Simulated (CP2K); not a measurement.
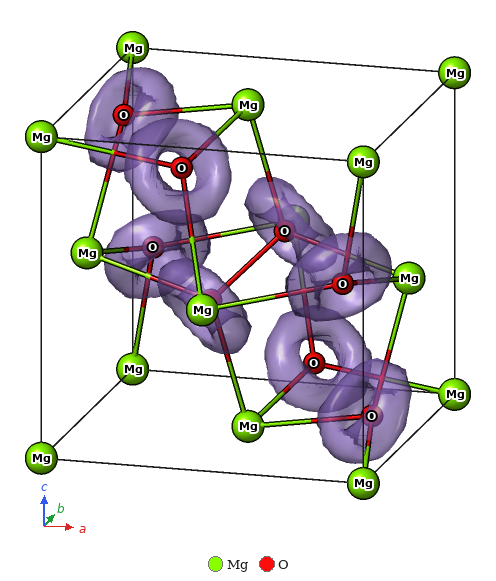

MgO2. Isosurface of the ELF at 0.85 (purple), seen slightly off an axis. Only the valence region is drawn (cores and ρ < 0.01 e/Å³ removed). Sticks mark near contacts.

Space group Pa-3; a structure from a database of computed crystals, not necessarily the ambient phase; computed pressure about 9 GPa in this cell.

The calculation used Kohn-Sham DFT of a periodic cell, PBE, GTH-PBE with UZH-TZVP basis in CP2K 2026.2.

In a pseudopotential calculation such maps are meaningful between the atoms, not at the nuclei.

What do the ELF domains correspond to?

Answer. The surface consists of eight regions wrapped around O (the valence shell of each), counted in one cell of 12 atoms. Any copies at cell faces, edges or corners count once. Along the contacts the grid gives the following. O–O (1.50 Å): the ELF peaks at about 0.70 between the atoms. Mg–O (2.07 Å): the ELF is about 0.30 at the midpoint (a largely ionic contact).

Timing: the PBE single point behind this (12 atoms in its input) took 2.3 min on one thread of Arm Neoverse N1. Launch command: `OMP_NUM_THREADS=1 cp2k.psmp -i mgo2_scf.inp -o mgo2_scf.out`. The host was shared with other jobs.
